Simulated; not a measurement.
# InAgTe2 (I-42d): spin-orbit coupling beyond the local functionals

Aim: the spin-orbit change of the gap of InAgTe2 (I-42d).

Method: density functionals with and without spin-orbit coupling, plane waves, PAW, in the unnamed code.

## 1. The structure

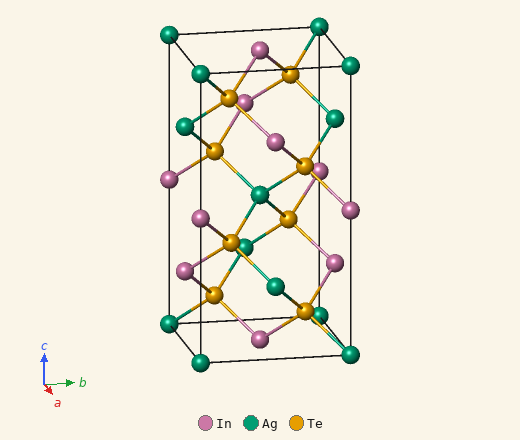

Start, viewed slightly off an axis; indium pink, silver teal, tellurium orange. This picture shows the conventional cell, with its axes. Bonds to atoms that aren't drawn are left out. Some periodic images of atoms are drawn too.

Structure file:

```cif
data_structure
_symmetry_space_group_name_H-M 'I-42d'
_symmetry_Int_Tables_number 122
_cell_length_a 6.4672
_cell_length_b 6.4672
_cell_length_c 12.6331
_cell_angle_alpha 90.000
_cell_angle_beta 90.000
_cell_angle_gamma 90.000
_cell_volume 528.38
loop_
_atom_site_label
_atom_site_type_symbol
_atom_site_symmetry_multiplicity
_atom_site_Wyckoff_symbol
_atom_site_fract_x
_atom_site_fract_y
_atom_site_fract_z
_atom_site_occupancy
In1 In 4 b 0.50000 0.50000 0.00000 1
Ag1 Ag 4 a 0.00000 0.00000 0.00000 1
Te1 Te 8 d 0.24311 0.25000 0.12500 1
```

Geometry: measured cell, ions relaxed with PBE. The runs that relaxed it are not among those shown. Spin-orbit coupling is left out unless a step names it. The default PAW set here is soft_2. Its files were made with PBE.

## 2. HSE06, 4×4×4 mesh

This step: DFT, HSE06, plane waves, PAW.

Input file input.yaml:

```yaml
crystal:
  lattice:
    - [-3.2336, 3.2336, 6.31655]
    - [3.2336, -3.2336, 6.31655]
    - [3.2336, 3.2336, -6.31655]
  atoms:
    - { symbol: In, position: [0.5, 0.5, 0.0] }
    - { symbol: In, position: [0.25, 0.75, 0.5] }
    - { symbol: Ag, position: [0.0, 0.0, 0.0] }
    - { symbol: Ag, position: [0.75, 0.25, 0.5] }
    - { symbol: Te, position: [0.375, 0.3681084196, 0.4931084196] }
    - { symbol: Te, position: [0.6318915804, 0.125, 1.0068915804] }
    - { symbol: Te, position: [0.875, 0.8818915804, 0.5068915804] }
    - { symbol: Te, position: [0.1181084196, 0.625, -0.0068915804] }
kpoints:
  mp_grid: { grid: [4, 4, 4] }
  band_path:
    path:
      - [0.0, 0.0, 0.0]
      - [0.0, 0.0, 0.5]
      - [0.25, 0.25, 0.25]
      - [0.0, 0.5, 0.0]
      - [0.5, 0.5, -0.5]
      - [0.31551681, 0.68448319, -0.31551681]
      - [-0.31551681, 0.31551681, 0.31551681]
      - [-0.13103361, 0.13103361, 0.5]
    npoints: 1
hamiltonian:
  xc: hse06
scf:
  occupations: { method: fixed }
  n_extra_bands: 6
output:
  eigenvalues: true
```

Launch:

```console
$ dft run input.yaml --threads 24 --pin off --max-ram 82944MiB --backend cuda --events-out ev --progress --plain --runs-dir out --devices 1 --max-vram 78GiB
```

Numbers of over 12 decimals in the logs are rounded to 6 here.

What it wrote:

```text
scf.n_extra_bands = 6 over 64 filled bands (N_el = 128.0): the run solves 70 bands
GPUs: using 1 of 1 available (devices: 1).
Engine: dft, aarch64-unknown-linux-gnu
Pseudopotentials: kind: paw
Pseudopotential: In, paw, valence charge 13, recommended cutoff 420 eV (normal), In.paw
Pseudopotential: Ag, paw, valence charge 19, recommended cutoff 420 eV (normal), Ag.paw
Pseudopotential: Te, paw, valence charge 16, recommended cutoff 420 eV (normal), Te.paw
Functional definition: HSE06
  parameter a = 0.25
  parameter omega = 0.11/bohr
  exchange = pbe_x - a*pbe_x_sr(omega) + a*exact_x_sr(omega)
  correlation = pbe_c
davidson cushion auto → on  (no smearing: the cushion is to keep the highest requested band from converging to the state above it; pin scf.eigensolver.cushion to override)
[...]
Crystal: 8 atoms, lattice volume = 264.188 Å³
Basis set: ecut = 420 eV, 5149 PW (Γ)
Bands: 70, of which v1, the nominal top of the filled ones, is band 64 counted from 1 (63 counted from 0)
Symmetry: 8 space group operations
Space group: I-42d (ITA 122), of the structure as read, at distance tolerance 6.4e-5 Å
k-points: 13 of 64 (time reversal used)
Non-local potential: In, projectors of the file, l = 0: 2, l = 1: 2, l = 2: 2, l = 3: 2
Non-local potential: Ag, projectors of the file, l = 0: 3, l = 1: 2, l = 2: 2, l = 3: 1
Non-local potential: Te, projectors of the file, l = 0: 2, l = 1: 2, l = 2: 2, l = 3: 2
PAW form: soft (Blöchl's): semilocal exchange-correlation on the pseudo side does not see the compensation charge
PAW frozen core: In, regenerated for the run's functional, and the local potential with it (the file was generated under x = pbe(κ = 0.804, μ = 0.219515), c = pbe(β = 0.066725))
PAW frozen core: Ag, regenerated for the run's functional, and the local potential with it (the file was generated under x = pbe(κ = 0.804, μ = 0.219515), c = pbe(β = 0.066725))
PAW frozen core: Te, regenerated for the run's functional, and the local potential with it (the file was generated under x = pbe(κ = 0.804, μ = 0.219515), c = pbe(β = 0.066725))
PAW one-centre angular grid: In, 590 points (default); XC on 64 Gauss nodes
PAW one-centre angular grid: Ag, 590 points (default); XC on 96 Gauss nodes
PAW one-centre angular grid: Te, 590 points (default); XC on 64 Gauss nodes
Initial density: superposition of atomic densities (neutral atoms: chi_scale 0, normalization atom), corrected by the library's trained network
Initial wavefunctions: pseudopotential atomic-orbital guess
[...]
Functional: x = pbe(κ = 0.804, μ = 0.219515), c = pbe(β = 0.066725), warm-up for x = pbe(κ = 0.804, μ = 0.219515) + 0.25 (exact − pbe) at short range (hse, ω = 0.207870 Å⁻¹), c = pbe(β = 0.066725); HSE06 as pw.x's `hse` composes it (authors' and Libxc's form: `xc: wpbeh`)
[...]
Frozen-core exchange: fock
SCF iter   1: F=—  HF=-54331.622781 eV  |F-HF|=—  |Δ(HF+E_count)|=         —  Δρ=4.71e-5  dr2=6.26e-6  ethr=1.07e-6  ⟨swp⟩=3.5  Hψ=2046  notcnv=0
[...]
SCF iter   2: F=—  HF=-54331.622781 eV  |F-HF|=—  |Δ(HF+E_count)|=   7.34e-8  Δρ=1.87e-5  dr2=8.72e-7  ethr=4.61e-9  ⟨swp⟩=4.7  Hψ=3083  notcnv=0
SCF iter   3: F=—  HF=-54331.622783 eV  |F-HF|=—  |Δ(HF+E_count)|=   1.66e-6  Δρ=9.56e-6  dr2=2.13e-7  ethr=4.70e-10  ⟨swp⟩=6.2  Hψ=2679  notcnv=0  defer=13
iter 4 solved again at ethr=5.09e-12 eV; its pass at ethr=1.45e-10 eV (dr2=6.52e-9 eV) is discarded
SCF iter   4: F=-54331.622783 eV  HF=-54331.622783 eV  |F-HF|=3.06e-9  |Δ(HF+E_count)|=   5.66e-8  Δρ=2.22e-6  dr2=1.15e-8  ethr=5.09e-12  ⟨swp⟩=3.1  Hψ=4675  notcnv=0
eigensolver tolerance schedule: the retry pair's looser diagonalisation over-reported the residual by 0.11 of it (diagonalisation noise at 0.11 of the residual, at the tolerance the schedule requests for it); recorded, not acted on — ethr = c·dr2/N_el stays at c = 1.0e-1
SCF 3 converged in 4 iterations: F = -54331.622783 eV  dr2 = 1.15e-8
[...]
hybrid outer 2: dexx = +2.623e-6 eV, tail = 8.24e-8 eV, Δε = 1.95e-3 eV (about 6.16e-5 eV left of the loop's levels)
[...]
NSCF: frozen V_eff on 8 k-points
hybrid SCF converged: 2 outer / 11 inner (+6 warm-up), last move |dexx| = 2.62e-6 eV, tail = 8.24e-8 eV
Stability not checked: this state was not tested for a lower state beside it, because the functional holds exact exchange (a hybrid, or Hartree-Fock), whose exchange loop this test does not read (fock_operator; see scf.lower_state_search)
Free energy (F): -54331.622783 eV
Frozen-core exchange: fock
Harris-Foulkes:  -54331.622783 eV  (|F-HF|=3.06e-9)
Internal energy: -54331.622783 eV  (E = F + TS)
E sigma→0 (E₀):  -54331.622783 eV
Fermi energy:    7.308200 eV
--- Per-component energies (eV) ---
  E_band       = -2293.240911
  E_kinetic    = 2266.532333
  E_local      = -15535.571577  (includes V_loc(G=0)·N_el)
  E_nonlocal   = -345.356374
  E_hartree    = 7831.344848
  E_xc         = -1035.954845
  E_vxc        = -863.638288  (∫ρ·V_xc dr)
  E_exx        = -405.937955  (= α·E_x^exact, valence–valence)
  E_paw        = -34660.715762  (= ΣΔE_a)
  E_vpaw       = -2666.029327  (= ΣTr[D̂ρ^β])
  E_aug_tail   = -0.000129  (compensation charges beyond the density's cutoff)
  E_ewald      = -12445.105251
  E_core_change = -0.858071  (= ΣΔE_core)
  E_smearing   = -0.000000  (= −TS)
  E_closure    = 0.000000  (closes the sum)
  Σ components = -54331.622783   (vs F -54331.622783, Δ=-7.28e-12)
--- Band table (eV; the first three rows and the last of 13) ---
  k-point 0: bands = [... 60 lower, 5.0814]
  k-point 1: bands = [... 60 lower, 5.6260]
  k-point 2: bands = [... 60 lower, 6.2485]
  k-point 12: bands = ["-88.5923", "-88.5923", "-50.7863", "-50.7863", "-50.7726", "-50.7726", "-50.7725", "-50.7725", "-31.6414", "-31.6414", "-31.6409", "-31.6409", "-31.6382", "-31.6382", "-31.6381", "-31.6381", "-31.5661", "-31.5661", "-31.5658", "-31.5658", "-31.5397", "-31.5397", "-31.5391", "-31.5391", "-31.5233", "-31.5233", "-31.5230", "-31.5230", "-9.3392", "-9.3392", "-9.3081", "-9.3081", "-9.2523", "-9.25 [...]
```

It took 13 s on 1 × NVIDIA GB200 (shared by 2 runs) with 24 threads of Arm Neoverse V2, shared host; peak memory 2.1 GiB.

In the SCF lines HF is the Harris–Foulkes energy and dr2 the Hartree energy of the density residual, in eV; the loop may stop once dr2 is under the threshold and the program's other checks hold. Hψ counts applications of the Hamiltonian.

This step gave:

```
gap                     : 0.9762 eV
valence top at          : Γ
conduction bottom at    : Γ
least direct gap        : 0.9762 eV
exact-exchange fraction : 0.25
```

The gap is direct, at Γ.

## 3. HSE06+SOC, 4×4×4 mesh

Spin-orbit coupling can split or shift the edges; a non-collinear run measures by how much.

This step: DFT, HSE06 with spin-orbit coupling, plane waves, PAW.

Edit input.yaml of step 2 so:

```diff
@@ -30,4 +30,7 @@
 scf:
-  occupations: { method: fixed }
-  n_extra_bands: 6
+  occupations: { method: fermi_dirac, width: 0.02 }
+  n_extra_bands: 12
+magnetization:
+  noncollinear: true
+  spin_orbit: true
 output:
```

What it wrote:

```text
[...]
GPUs: using 1 of 1 available (devices: 1).
[...]
non-collinear run that drives no moment, with spin-orbit: no starting moment large enough to seed its density (crystal.atoms[].spin), no starting occupations that ask for one, no magnetisation constraint and no magnetic field, so the semilocal B_xc is pinned to zero
[...]
Crystal: 8 atoms, lattice volume = 264.188 Å³
Basis set: ecut = 420 eV, 5149 PW (Γ)
Bands: 140, of which v1, the nominal top of the filled ones, is band 128 counted from 1 (127 counted from 0)
Symmetry: 8 space group operations + 8 with time reversal
[...]
k-points: 13 of 64 (time reversal used)
Projection manifold: j_resolved (fully-relativistic pseudo-atomic orbitals)
[...]
SCF iter   1: F=—  HF=-54318.144502 eV  |F-HF|=—  |Δ(HF+E_count)|=         —  Δρ=2.32e-2  dr2=1.34e0  dr2_m=0.00e0 (ungated)  ethr=1.00e-1  |M|=0.00e0 ∫|m|=0.00e0 μB  |m|>n=0.0e0 m-floor=0.0e0 τ_xc=0.0e0  β_m=0.30  ⟨swp⟩=4.2  Hψ=5986  notcnv=0
[...]
SCF iter   2: F=—  HF=-54318.251968 eV  |F-HF|=—  |Δ(HF+E_count)|=   1.07e-1  Δρ=1.35e-2  dr2=3.69e-1  dr2_m=0.00e0 (ungated)  ethr=1.04e-3  |M|=0.00e0 ∫|m|=0.00e0 μB  |m|>n=0.0e0 m-floor=0.0e0 τ_xc=0.0e0  β_m=0.39  ⟨swp⟩=7.4  Hψ=5329  notcnv=0  defer=15
[...]
spin=Noncollinear: Kerker preconditioning applied to the charge; magnetization (m_x, m_y, m_z) channels mix plain (no charge-response kernel on spin).
[...]
SCF 1 converged in 13 iterations: F = -54318.217640 eV  dr2 = 2.64e-10
[...]
hybrid outer 1: dexx = +4.305e-2 eV, tail = 3.53e-4 eV
[...]
SCF 3 converged in 4 iterations: F = -54317.432101 eV  dr2 = 6.41e-8
[...]
```

It took 74 s on 1 × NVIDIA GB200 (shared by 2 runs) with 24 threads; peak memory 6 GiB.

This step gave:

| Property | Result |
| --- | --- |
| gap | 0.7417 eV |
| valence top at | Γ |
| conduction bottom at | Γ |
| least direct gap | 0.7417 eV |
| exact-exchange fraction | 0.25 |

The gap stands −0.23 eV against HSE06.

## 4. Together

Times are wall times on 1 × NVIDIA GB200 (shared by 2 runs) with 24 threads of Arm Neoverse V2, shared host, good to a factor of about two.

```csv
level,gap (eV),with coupling (eV),change (eV),time,with coupling
HSE06,0.98,0.74,−0.23,13 s,74 s
```

## 5. Summary of results

| Item | Value |
| --- | --- |
| HSE06 | 0.98 eV |
| HSE06+SOC | 0.74 eV |

In words: Spin-orbit coupling changes the gap by −0.23 eV and the least direct gap by −0.23 eV.

[Paths, hosts, dates, memory and timing lines, banners, echoed tables and standing remarks are left out of the program output.]

[Logs are printed without paths, hosts, clocks, repeated set-up lines and the standing remarks that a program may print on its own settings, such as how far it seeks lower states.]

[Runs of the session that timed out or met a known fault of the program may be left out.]

[Cells called generated may have been cut or substituted from an entry of the Crystallography Open Database or the Materials Project.]

[Hosts, paths, dates, database ids (printed as entryN), source tags and the programs' standing remarks are cut or masked in the printed files.]
